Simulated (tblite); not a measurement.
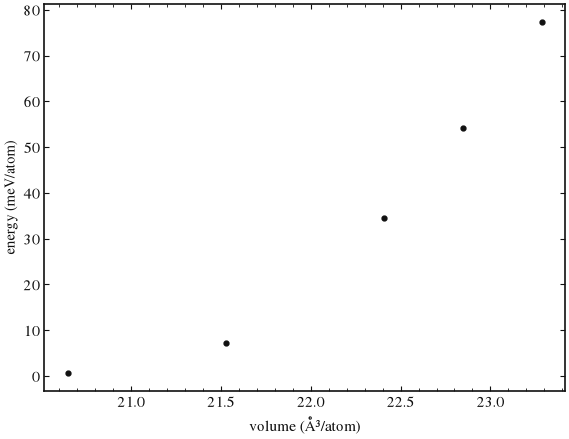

The figure shows the energy against volume for Bi₂S₂O, space group P4/nmm (No. 129).

The given structure:
```yaml
crystal:
  lattice:
    - [3.95410, 0.00000, 0.00000]
    - [0.00000, 3.95410, 0.00000]
    - [0.00000, 0.00000, 14.05058]
  atoms:
    - { symbol: Bi, position: [0.00000, 0.50000, 0.41091] }
    - { symbol: Bi, position: [0.50000, 0.00000, 0.58909] }
    - { symbol: Bi, position: [0.50000, 0.00000, 0.13350] }
    - { symbol: Bi, position: [0.00000, 0.50000, 0.86650] }
    - { symbol: S, position: [0.50000, 0.00000, 0.31251] }
    - { symbol: S, position: [0.00000, 0.50000, 0.68749] }
    - { symbol: S, position: [0.00000, 0.50000, 0.10569] }
    - { symbol: S, position: [0.50000, 0.00000, 0.89431] }
    - { symbol: O, position: [0.50000, 0.50000, 0.50000] }
    - { symbol: O, position: [0.00000, 0.00000, 0.50000] }
```

Calculation (tblite 0.8.0): tight-binding or semiempirical theory, no spin polarisation; energies at scaled volumes of the given cell, shape and fractions fixed, counted from the fit's minimum, third-order Birch-Murnaghan fit. Level: GFN2-xTB.

- k mesh: 1×1×1
- occupations: Fermi–Dirac
- smearing width: 0.05 eV
- potentials: the method's own minimal valence basis
- program settings: supercell 2,2,1, atoms in supercell 40

The points at volume 21.09 Å³/atom and 21.97 Å³/atom are left out of the plot. What values does the calculation give there?

| volume (Å³/atom) | energy (meV/atom) |
| --- | --- |
| 21.09 | 0.91 |
| 21.97 | 18.58 |

Limits of the calculation: gamma point supercell; periodic multipoles; spin-orbit coupling left out, heavy elements; shape and atomic fractions are frozen while scaling, which makes layered, chain and framework solids too stiff.

The tblite run behind this took 12 s (wall time) on one thread of Arm Neoverse V1. The host was shared with other jobs, which can slow a run.
